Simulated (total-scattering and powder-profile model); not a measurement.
# What X-rays and neutrons weigh differently in Na₃Cl

Na₃Cl (space group P4/mmm, No. 123), a = 3.486 Å and c = 9.487 Å (computed by DFT). Both functions were computed from this structure, cut at Q = 22 Å⁻¹.

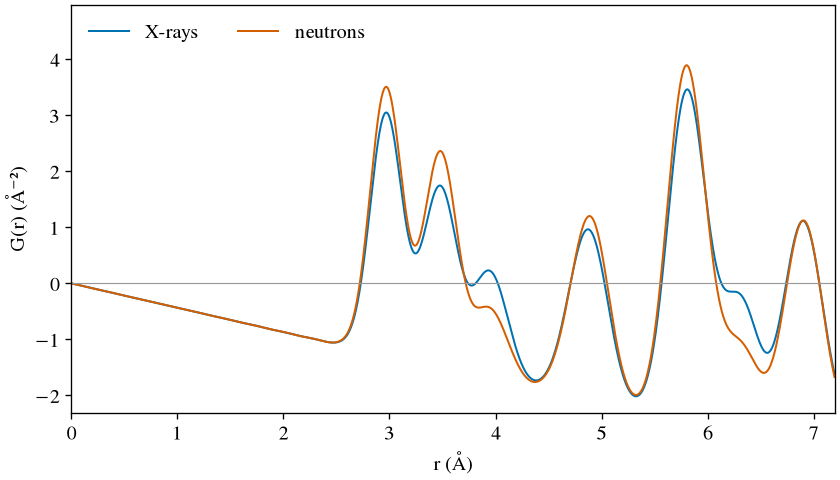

Every pair of atoms contributes at the same distance to both curves, but not with the same weight, since it counts by the product of what both atoms scatter. Cl–Cl pairs, nearest at 3.49 Å, have a weight of 1.85 with X-rays and 3.50 with neutrons (1 would be a pair of average scatterers). X-rays weigh atoms by their electrons (Cl 17 and Na 11), neutrons by nuclear scattering lengths (Cl 9.6 fm and Na 3.6 fm). The run says nothing on whether this crystal structure is the stable one.
